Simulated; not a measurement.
# Run report: Sr$_{12}$Ti$_{8}$HO$_{28}$, geometry relaxation (part 1 of 3)

The run: geometry relaxation of Sr$_{12}$Ti$_{8}$HO$_{28}$ (defect cell, 49 atoms in the cell). Method and program: DFT PBE, scalar-relativistic, plane waves, PAW, spin-polarised.

The structure derives from an entry of the Crystallography Open Database.

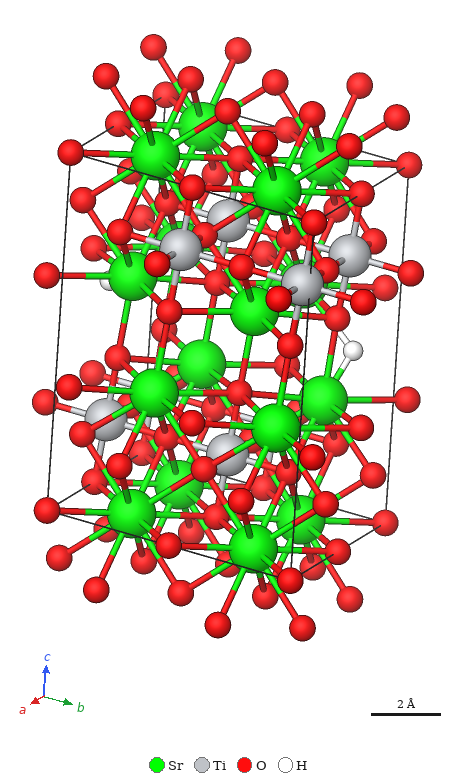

*The starting structure (ball-and-stick view of the cell of the calculation, seen slightly off an axis; bonded neighbours outside the cell are drawn too).*

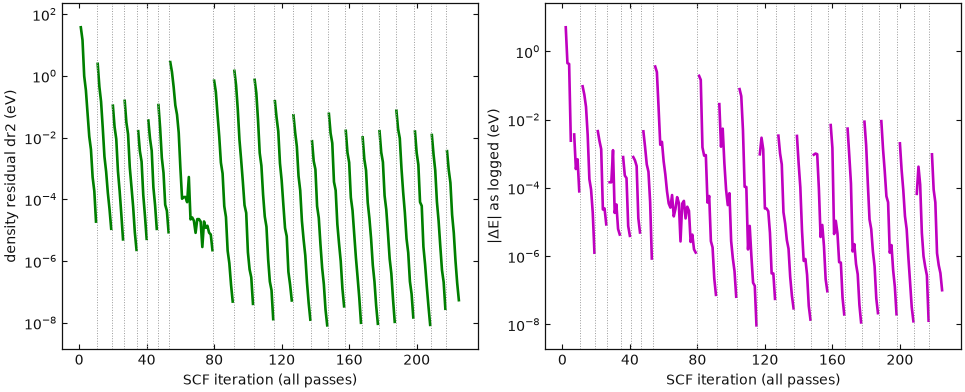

*Convergence of the self-consistent field: density residual dr2 and size of the energy change against the SCF iteration. The dotted lines part the SCF passes of the relaxation: geometry steps, rejected trials and re-solves on a re-selected basis.*

The 22 passes take 6 to 26 iterations each, 225 in all.

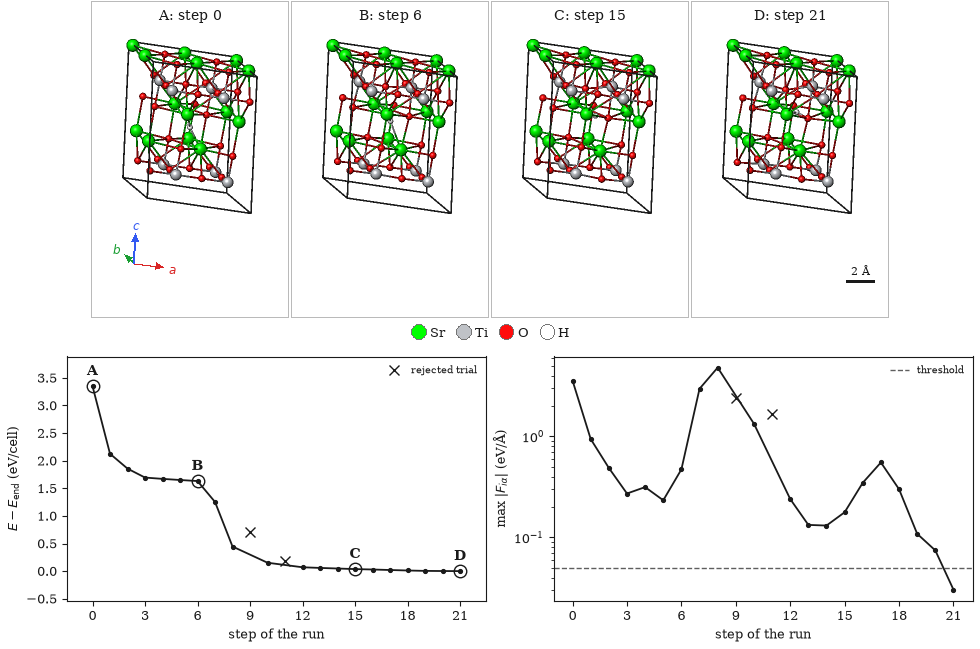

*Frames of the relaxation (ball-and-stick view of the cell of the calculation (origin shifted), seen slightly off an axis) above the curves, on which the letters mark them (the first geometry is step 0 here and step 1 in the log).*

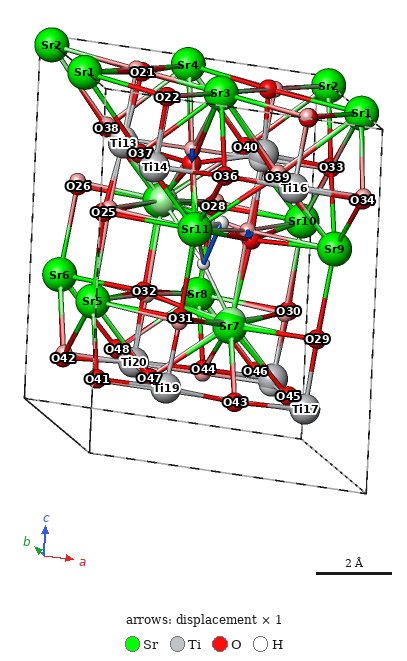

*Start (faint) and end (solid) with the displacements as blue arrows, at true length (ball-and-stick view of the cell of the calculation (origin shifted), seen slightly off an axis).*

The largest move is that of H49, 1.27 Å. Largest moves by element: H 1.27 Å, O 0.41 Å, Sr 0.23 Å, Ti 0.14 Å. The lattice vectors keep their values. Distances before and after: Sr7–H49 1.735 → 2.849 Å, O27–H49 1.513 → 0.980 Å, Sr11–O27 2.636 → 3.065 Å, Ti15–O27 1.982 → 2.372 Å. New bonds form: O27–H49 (1.51 → 0.98 Å). Bonds break: Sr7–H49 (1.74 → 2.85 Å). Among the angles that change: Ti13–O35–Ti15 180.0° → 156.1°, Sr11–H49–Sr12 98.3° → 118.9°, Sr11–O35–Sr12 92.1° → 111.0°. Over 21 geometry steps the energy falls by 3.351 eV per cell of the calculation. Largest force component: 3.6 eV/Å at the start, 0.03 eV/Å at the end. The line search rejected the trial steps at points 9, 11 (counted from 0) and went back. (Atoms are counted from 1 in the order of the input.)

These pictures come from the run below.

The input
```yaml
crystal:
  lattice:
    - [0.0, -7.798, 0.0]
    - [-7.798, 0.0, 0.0]
    - [1.9495, 1.9495, -10.199995]
  atoms:
    - { symbol: Sr, position: [0.75, 0.75, 0.0] }
    - { symbol: Sr, position: [0.75, 0.25, 0.0] }
    - { symbol: Sr, position: [0.25, 0.75, 0.0] }
    - { symbol: Sr, position: [0.25, 0.25, 0.0] }
    - { symbol: Sr, position: [0.8425, 0.8425, 0.37] }
    - { symbol: Sr, position: [0.8425, 0.3425, 0.37] }
    - { symbol: Sr, position: [0.3425973423, 0.842926354, 0.3677244728], spin: 0.5 }
    - { symbol: Sr, position: [0.3425, 0.3425, 0.37] }
    - { symbol: Sr, position: [0.6575, 0.6575, 0.63] }
    - { symbol: Sr, position: [0.6575, 0.1575, 0.63] }
    - { symbol: Sr, position: [0.1621533479, 0.6644883188, 0.628031161] }
    - { symbol: Sr, position: [0.1526620113, 0.1518263191, 0.633415128], spin: 0.5 }
    - { symbol: Ti, position: [0.9525, 0.9525, 0.81] }
    - { symbol: Ti, position: [0.9525, 0.4525, 0.81] }
    - { symbol: Ti, position: [0.4525, 0.9525, 0.81] }
    - { symbol: Ti, position: [0.4525, 0.4525, 0.81] }
    - { symbol: Ti, position: [0.5475, 0.5475, 0.19] }
    - { symbol: Ti, position: [0.5475, 0.0475, 0.19] }
    - { symbol: Ti, position: [0.0475, 0.5475, 0.19] }
    - { symbol: Ti, position: [0.0475, 0.0475, 0.19] }
    - { symbol: O, position: [0.0, 0.0, 0.0] }
    - { symbol: O, position: [0.0, 0.5, 0.0] }
    - { symbol: O, position: [0.5, 0.0, 0.0] }
    - { symbol: O, position: [0.5, 0.5, 0.0] }
    - { symbol: O, position: [0.900397738, 0.8997453874, 0.6208313418] }
    - { symbol: O, position: [0.905, 0.405, 0.62] }
    - { symbol: O, position: [0.3998374943, 0.8981447478, 0.6157635715], spin: 0.5 }
    - { symbol: O, position: [0.405, 0.405, 0.62] }
    - { symbol: O, position: [0.595, 0.595, 0.38] }
    - { symbol: O, position: [0.595, 0.095, 0.38] }
    - { symbol: O, position: [0.0961772756, 0.5967624122, 0.3764184028] }
    - { symbol: O, position: [0.0948829639, 0.0910550211, 0.3773072193], spin: 0.5 }
    - { symbol: O, position: [0.7025, 0.9525, 0.81] }
    - { symbol: O, position: [0.7025, 0.4525, 0.81] }
    - { symbol: O, position: [0.2025, 0.9525, 0.81] }
    - { symbol: O, position: [0.2025, 0.4525, 0.81] }
    - { symbol: O, position: [0.9525, 0.7025, 0.81] }
    - { symbol: O, position: [0.9525, 0.2025, 0.81] }
    - { symbol: O, position: [0.4525, 0.7025, 0.81] }
    - { symbol: O, position: [0.4525, 0.2025, 0.81] }
    - { symbol: O, position: [0.7975, 0.5475, 0.19] }
    - { symbol: O, position: [0.7975, 0.0475, 0.19] }
    - { symbol: O, position: [0.2975, 0.5475, 0.19] }
    - { symbol: O, position: [0.2975, 0.0475, 0.19] }
    - { symbol: O, position: [0.5475, 0.7975, 0.19] }
    - { symbol: O, position: [0.5475, 0.2975, 0.19] }
    - { symbol: O, position: [0.0475, 0.7975, 0.19] }
    - { symbol: O, position: [0.0475, 0.2975, 0.19] }
    - { symbol: H, position: [0.2516718198, 0.9167239143, 0.5050511115], spin: 0.5 }
magnetization:
  spin_polarized: true
basis:
  ecutwfc: 420
  fft_grid_basis: typed
kpoints:
  mp_grid: { grid: [2, 2, 1] }
hamiltonian:
  xc: pbe
  pseudopotentials: { kind: paw }
scf:
  occupations: { method: gaussian, width: 0.05 }
output:
  forces: true
  stress: false
  eigenvalues: false
  bader: false
  write_density: false
  volumetric_format: npy
  populations: true
relax:
  adjacent_minimum: "off"
  max_steps: 30
  f_tol: 0.05
```

Launched with:
```bash
dft run input.yaml --threads 4 --pin off --max-ram 10240MiB --backend cpu --events-out ev --progress --plain --runs-dir out
```

Log
```
settings of this run that can trade accuracy for cost: output.eigenvalues: false. Do not mix this run's numbers with those of runs without the same settings; the input reference describes each key
Engine: dft, aarch64-unknown-linux-gnu
Pseudopotentials: kind: paw
Pseudopotential: Sr, paw, valence charge 10, recommended cutoff 420 eV (normal), Sr.paw
Pseudopotential: Ti, paw, valence charge 12, recommended cutoff 420 eV (normal), Ti.paw
Pseudopotential: O, paw, valence charge 6, recommended cutoff 420 eV (normal), O.paw
Pseudopotential: H, paw, valence charge 1, recommended cutoff 420 eV (normal), H.paw
Functional definition: PBE
  parameter kappa = 0.804
  parameter beta = 0.06672455060314922
  exchange = pbe_x(kappa = kappa, mu = beta*pi^2/3)
  correlation = pbe_c(beta = beta)
Crystal: 49 atoms, lattice volume = 620.249 Å³
Basis set: ecut = 420 eV, 12085 PW (Γ), exchange–correlation on 108×108×144 points (8 copies of the dense FFT grid, shifted against one another)
Bands: 243, of which v1, the nominal top of the filled ones, is band 193 counted from 1 (192 counted from 0)
Symmetry: 1 space group operations
Space group: P1 (ITA 1), of the structure as read, at distance tolerance 8.5e-5 Å
Magnetic group: BNS 1.1 (UNI 1), of the structure as read, at distance tolerance 8.5e-5 Å
k-points: 4
Non-local potential: Sr, projectors of the file, l = 0: 3, l = 1: 2, l = 2: 2
Non-local potential: Ti, projectors of the file, l = 0: 3, l = 1: 2, l = 2: 3, l = 3: 1
Non-local potential: O, projectors of the file, l = 0: 2, l = 1: 2, l = 2: 1
Non-local potential: H, projectors of the file, l = 0: 2, l = 1: 1
PAW form: soft (Blöchl's): semilocal exchange-correlation on the pseudo side does not see the compensation charge
PAW one-centre angular grid: Sr, 110 points (default); XC on 64 Gauss nodes
PAW one-centre angular grid: Ti, 590 points (default); XC on 64 Gauss nodes
PAW one-centre angular grid: O, 110 points (default); XC on 64 Gauss nodes
PAW one-centre angular grid: H, 110 points (default); XC on 64 Gauss nodes
Initial density: superposition of atomic densities (chi_scale 0.1, normalization cell, long waves kept (reshape's long-wave potential 0.89 eV rms))
Starting moments: Σ|m| = 2.5 μB on 5 of 49 sites
Initial wavefunctions: pseudopotential atomic-orbital guess
Functional: x = pbe(κ = 0.804, μ = 0.2195149727645171), c = pbe(β = 0.06672455060314922)
SCF iter   1: F=—  HF=-78512.057862 eV  |F-HF|=—  |Δ(HF+E_count)|=         —  Δρ=3.18e-2 (↑2.96e-2 ↓3.18e-2)  dr2=3.77e1  dr2_m=3.08e-1  M=1.000 μB ∫|m|=1.147 μB  β_m=0.30  ethr=3.10e-3  ⟨swp⟩=8.5  Hψ=10052  notcnv=0  defer=78
Mixer restart at iter 1: flushing history
preconditioner: auto → Resta (q_TF=auto, 2.520 Å⁻¹)  ε∞=4.8  [insulator: Δε(μ)=0.766 eV  Ē_g=13.163 eV  σ=0.050 eV  W_gap=1.00  n_scr=162 (ndim 8)  ℏωp=25.7 eV  f_vac=0.000  D(μ)=0.00/eV (n_scr^D=0)  ε∞_Penn≈4.8]
spin=Collinear: Resta preconditioning applied to the charge; magnetization (m = ρ↑ − ρ↓) channel mixes plain (no charge-response kernel on spin).
SCF iter   2: F=—  HF=-78506.944435 eV  |F-HF|=—  |Δ(HF+E_count)|=    5.11e0  Δρ=2.06e-2 (↑1.87e-2 ↓2.06e-2)  dr2=1.45e1  dr2_m=1.65e-1  M=1.000 μB ∫|m|=1.113 μB  β_m=0.53  ethr=3.10e-3  ⟨swp⟩=2.6  Hψ=2989  notcnv=0  defer=351
SCF iter   3: F=—  HF=-78506.490710 eV  |F-HF|=—  |Δ(HF+E_count)|=   4.54e-1  Δρ=6.88e-3 (↑6.13e-3 ↓6.88e-3)  dr2=9.92e-1  dr2_m=3.00e-2  M=1.000 μB ∫|m|=1.085 μB  β_m=0.65  ethr=3.10e-3  ⟨swp⟩=3.2  Hψ=3172  notcnv=0  defer=347
SCF iter   4: F=—  HF=-78506.920242 eV  |F-HF|=—  |Δ(HF+E_count)|=   4.30e-1  Δρ=4.07e-3 (↑3.96e-3 ↓4.07e-3)  dr2=3.46e-1  dr2_m=5.50e-3  M=1.000 μB ∫|m|=1.067 μB  β_m=0.64  ethr=2.58e-4  ⟨swp⟩=3.4  Hψ=3531  notcnv=0  defer=339
SCF iter   5: F=—  HF=-78506.922671 eV  |F-HF|=—  |Δ(HF+E_count)|=   2.43e-3  Δρ=1.68e-3 (↑1.66e-3 ↓1.68e-3)  dr2=6.06e-2  dr2_m=1.29e-3  M=1.000 μB ∫|m|=1.062 μB  β_m=0.67  ethr=8.98e-5  ⟨swp⟩=2.0  Hψ=3146  notcnv=0  defer=339
SCF iter   6: F=—  HF=-78506.938560 eV  |F-HF|=—  |Δ(HF+E_count)|=         —  Δρ=6.70e-4 (↑6.70e-4 ↓6.44e-4)  dr2=1.09e-2  dr2_m=9.39e-5  M=1.000 μB ∫|m|=1.058 μB  β_m=0.67  ethr=1.57e-5  ⟨swp⟩=2.0  Hψ=2685  notcnv=0  defer=339
SCF iter   7: F=—  HF=-78506.942259 eV  |F-HF|=—  |Δ(HF+E_count)|=   3.70e-3  Δρ=4.11e-4 (↑4.11e-4 ↓3.80e-4)  dr2=4.14e-3  dr2_m=9.08e-6  M=1.000 μB ∫|m|=1.057 μB  β_m=0.60  ethr=2.83e-6  ⟨swp⟩=2.0  Hψ=3529  notcnv=0  defer=339
SCF iter   8: F=—  HF=-78506.942617 eV  |F-HF|=—  |Δ(HF+E_count)|=   3.59e-4  Δρ=1.26e-4 (↑1.26e-4 ↓1.24e-4)  dr2=5.21e-4  dr2_m=1.44e-6  M=1.000 μB ∫|m|=1.056 μB  β_m=0.80  ethr=1.08e-6  ⟨swp⟩=2.0  Hψ=2617  notcnv=0  defer=339
SCF iter   9: F=—  HF=-78506.943308 eV  |F-HF|=—  |Δ(HF+E_count)|=   6.91e-4  Δρ=7.86e-5 (↑7.85e-5 ↓7.86e-5)  dr2=1.84e-4  dr2_m=5.54e-7  M=1.000 μB ∫|m|=1.056 μB  β_m=0.71  ethr=1.35e-7  ⟨swp⟩=2.0  Hψ=3052  notcnv=0  defer=339
SCF iter  10: F=-78506.943389 eV  HF=-78506.943388 eV  |F-HF|=9.38e-7  |Δ(HF+E_count)|=   7.96e-5  Δρ=2.76e-5 (↑2.76e-5 ↓2.59e-5)  dr2=1.91e-5  dr2_m=2.19e-7  M=1.000 μB ∫|m|=1.056 μB  ethr=1.62e-8  ⟨swp⟩=2.0  Hψ=6556  notcnv=0
SCF 1 converged in 10 iterations: F = -78506.943389 eV  dr2 = 1.91e-5
  greatest PAW one-centre occupation: 0.999 electrons in one spin orbital (limit 2), on the Ti atom at site 18 (counted from 0), in its partial waves of l = 0
relax step   1: F+E_penalty+E_count = -78506.94338882 eV  Δ(F+E_penalty+E_count) = +0.000e0 eV  max|allowed force component| = 3.568e0 eV/Å  Δτ_max = 0.0000 Å  (10 SCF iters, dr2 threshold 6.25e-5 eV, accepted)
Initial density: handed on by an earlier stage of this run
Starting moments: Σ|m| = 2.5 μB on 5 of 49 sites; this step starts from the density that it was given
Initial wavefunctions: those handed on with the density
iter 1 solved again at ethr=6.51e-4 eV; its pass at ethr=3.10e-3 eV (dr2=2.51e0 eV) is discarded
SCF iter   1: F=—  HF=-78508.346148 eV  |F-HF|=—  |Δ(HF+E_count)|=         —  Δρ=9.59e-3 (↑9.59e-3 ↓5.15e-3)  dr2=2.47e0  dr2_m=1.02e-1  M=0.482 μB ∫|m|=0.586 μB  β_m=0.30  ethr=6.51e-4  ⟨swp⟩=1.0  Hψ=6596  notcnv=0  defer=323
preconditioner: auto → Kerker (q_TF=auto, 2.520 Å⁻¹)  [metal: Δε(μ)=0.042 eV  Ē_g=12.808 eV  σ=0.050 eV  W_gap=0.42  n_scr=162 (ndim 8)  ℏωp=25.7 eV  f_vac=0.018  D(μ)=11.52/eV (n_scr^D=58)]
spin=Collinear: Kerker preconditioning applied to the charge; magnetization (m = ρ↑ − ρ↓) channel mixes plain (no charge-response kernel on spin).
SCF iter   2: F=—  HF=-78508.250803 eV  |F-HF|=—  |Δ(HF+E_count)|=   9.53e-2  Δρ=3.36e-3 (↑3.24e-3 ↓3.36e-3)  dr2=4.44e-1  dr2_m=9.77e-3  M=0.900 μB ∫|m|=0.956 μB  β_m=0.35  ethr=6.41e-4  ⟨swp⟩=2.4  Hψ=2014  notcnv=0  defer=337
preconditioner: auto → Resta (q_TF=auto, 2.520 Å⁻¹)  ε∞=5.0  [insulator: Δε(μ)=0.053 eV  Ē_g=12.842 eV  σ=0.050 eV  W_gap=0.55  n_scr=162 (ndim 8)  ℏωp=25.7 eV  f_vac=0.017  D(μ)=7.51/eV (n_scr^D=34)  ε∞_Penn≈5.0]
spin=Collinear: Resta preconditioning applied to the charge; magnetization (m = ρ↑ − ρ↓) channel mixes plain (no charge-response kernel on spin).
SCF iter   3: F=—  HF=-78508.196299 eV  |F-HF|=—  |Δ(HF+E_count)|=   5.45e-2  Δρ=2.07e-3 (↑1.98e-3 ↓2.07e-3)  dr2=1.47e-1  dr2_m=5.56e-3  M=0.961 μB ∫|m|=1.014 μB  β_m=0.46  ethr=1.15e-4  ⟨swp⟩=2.4  Hψ=2449  notcnv=0  defer=333
SCF iter   4: F=—  HF=-78508.172254 eV  |F-HF|=—  |Δ(HF+E_count)|=   2.40e-2  Δρ=9.87e-4 (↑9.87e-4 ↓8.37e-4)  dr2=2.05e-2  dr2_m=1.48e-3  M=0.998 μB ∫|m|=1.052 μB  β_m=0.50  ethr=3.81e-5  ⟨swp⟩=2.4  Hψ=3042  notcnv=0  defer=332
SCF iter   5: F=—  HF=-78508.168712 eV  |F-HF|=—  |Δ(HF+E_count)|=   3.54e-3  Δρ=4.64e-4 (↑4.64e-4 ↓3.26e-4)  dr2=2.43e-3  dr2_m=2.09e-4  M=1.000 μB ∫|m|=1.057 μB  β_m=0.57  ethr=5.33e-6  ⟨swp⟩=2.0  Hψ=2993  notcnv=0  defer=332
SCF iter   6: F=—  HF=-78508.168893 eV  |F-HF|=—  |Δ(HF+E_count)|=   1.81e-4  Δρ=2.30e-4 (↑2.30e-4 ↓1.83e-4)  dr2=7.93e-4  dr2_m=4.14e-5  M=1.000 μB ∫|m|=1.057 μB  β_m=0.57  ethr=6.30e-7  ⟨swp⟩=2.0  Hψ=3108  notcnv=0  defer=332
SCF iter   7: F=—  HF=-78508.168984 eV  |F-HF|=—  |Δ(HF+E_count)|=   9.04e-5  Δρ=9.19e-5 (↑9.19e-5 ↓6.44e-5)  dr2=1.65e-4  dr2_m=7.64e-6  M=1.000 μB ∫|m|=1.058 μB  β_m=0.63  ethr=2.06e-7  ⟨swp⟩=2.0  Hψ=2863  notcnv=0  defer=332
iter 8 did not close the SCF: its close was put off for a magnetic moment that had not settled (scf_convergence_deferred on its scf_iter line)
SCF iter   8: F=-78508.168976 eV  HF=-78508.169003 eV  |F-HF|=2.71e-5  |Δ(HF+E_count)|=   1.88e-5  Δρ=3.80e-5 (↑3.80e-5 ↓3.14e-5)  dr2=4.88e-5  dr2_m=1.45e-6  M=1.000 μB ∫|m|=1.057 μB  β_m=0.70  ethr=2.60e-8  ⟨swp⟩=2.0  Hψ=6045  notcnv=0
SCF iter   9: F=-78508.168997 eV  HF=-78508.169004 eV  |F-HF|=7.36e-6  |Δ(HF+E_count)|=   1.27e-6  Δρ=1.69e-5 (↑1.69e-5 ↓1.38e-5)  dr2=1.12e-5  dr2_m=2.04e-7  M=1.000 μB ∫|m|=1.057 μB  ethr=1.27e-8  ⟨swp⟩=2.0  Hψ=5021  notcnv=0
SCF 2 converged in 9 iterations: F = -78508.168997 eV  dr2 = 1.12e-5
  greatest PAW one-centre occupation: 0.999 electrons in one spin orbital (limit 2), on the Ti atom at site 12 (counted from 0), in its partial waves of l = 0
```

Cost: the run behind this (49 atoms in its input) took 14 min on 4 threads of Arm Neoverse V2, with a peak memory of 3.1 GiB. The host was shared with other jobs. The program was a development build.
